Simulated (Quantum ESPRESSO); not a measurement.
# The O K absorption edge of HfPbO₃ with and without a core hole

HfPbO₃ (space group Pm3̄m, No. 221), with a = 4.155 Å. Nearest to the absorbing atom are two Hf at 2.08 Å. Quantum ESPRESSO's XSpectra gave the spectrum, with LDA and dipole transitions into the empty bands. The lines are broadened by a Lorentzian of 0.4 eV half width that widens to 1.75 eV at 25 eV.

Both curves are for the same site and scaled to the same mean over the first 19 eV, so a change of the whole doesn't show. Each counts energy from its own lowest empty level, which the hole pulls down as well. On this axis features above it can thus move up, and out of the first few eV.

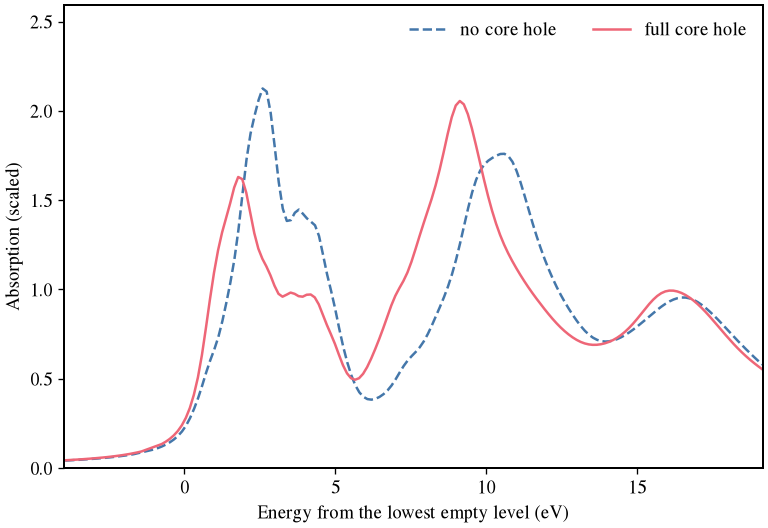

With the hole, the first 6 eV of the scaled curve hold 15 % less weight than without it. Point by point the curves differ by up to 46 % of the greatest height. A strong maximum moves from 2.6 to 1.8 eV and shrinks to 77 % of its height. With holes 5.9 Å apart the shape may not be converged with the size of the cell. The cell comes from a calculation, not from diffraction.

What the underlying runs cost (LDA, HfPbO3, cutoff 50 Ry), all on 4 MPI ranks of Arm Neoverse V1, shared host:

| program | run | atoms | k-mesh | core hole | wall time |
| --- | --- | --- | --- | --- | --- |
| Quantum ESPRESSO's pw.x | SCF | 5 | 7×7×7 | – | 26 s |
| Quantum ESPRESSO's xspectra.x | absorption spectrum | 5 | 6×6×6 | – | 65 s |
| Quantum ESPRESSO's pw.x | SCF | 10 | 4×4×4 | FCH | 67 s |
| Quantum ESPRESSO's xspectra.x | absorption spectrum | 10 | 6×6×6 | FCH | 4.5 min |

Each time is that of one step. Some steps read the files of earlier runs, which need not all be listed here.

[This study's Quantum ESPRESSO runs used version 7.5.]
